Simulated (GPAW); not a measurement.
# RbCl with and without local fields

RbCl (space group Fm3̄m, No. 225), a = 6.548 Å. The response was computed with LDA in GPAW, in the random-phase approximation with local fields, on a mesh of 14 × 14 × 14 k-points, with Lorentzian lines of 0.20 eV full width, widened afterwards by a Gaussian of 0.28 eV to dampen the ripples of the k-mesh.

The dashed curve comes from the same bands and matrix elements, but takes the inner field as uniform.

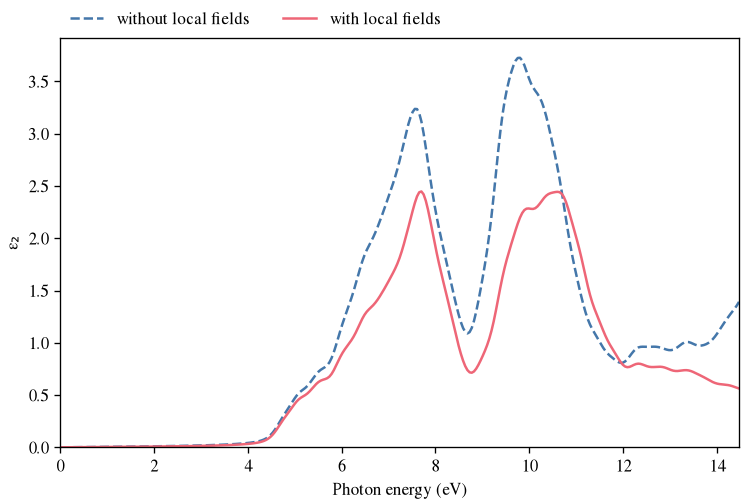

Local fields take the electrons' dielectric constant ε∞ from 2.70 to 2.29, a change of −15.1 %. Over the range shown they shrink the area under ε₂ by 26 %.

Weak waves in the curves can still stem from the k-mesh. The attraction between electron and hole is left out; with a gap this wide it binds excitons that shape the first part of a measured spectrum. LDA as a rule gives too small a gap, so direct absorption probably starts at a higher energy in the real crystal.

Measured cost of this study's runs, whether or not they are used above (GPAW, LDA, RbCl, 2 atoms, cutoff 250 eV), all on 1 thread of Intel Xeon Platinum 8175M at 2.50GHz (Skylake/Cascade Lake), shared host:

| run | k-mesh | local-field cutoff | wall time |
| --- | --- | --- | --- |
| SCF | 6×6×6 | – | 6.5 s |
| states at fixed density | 14×14×14 | – | 2.3 min |
| dielectric function | 14×14×14 | 60 eV | 28 s |

Each time is that of one step. Some steps read the files of earlier runs, which need not all be listed here.
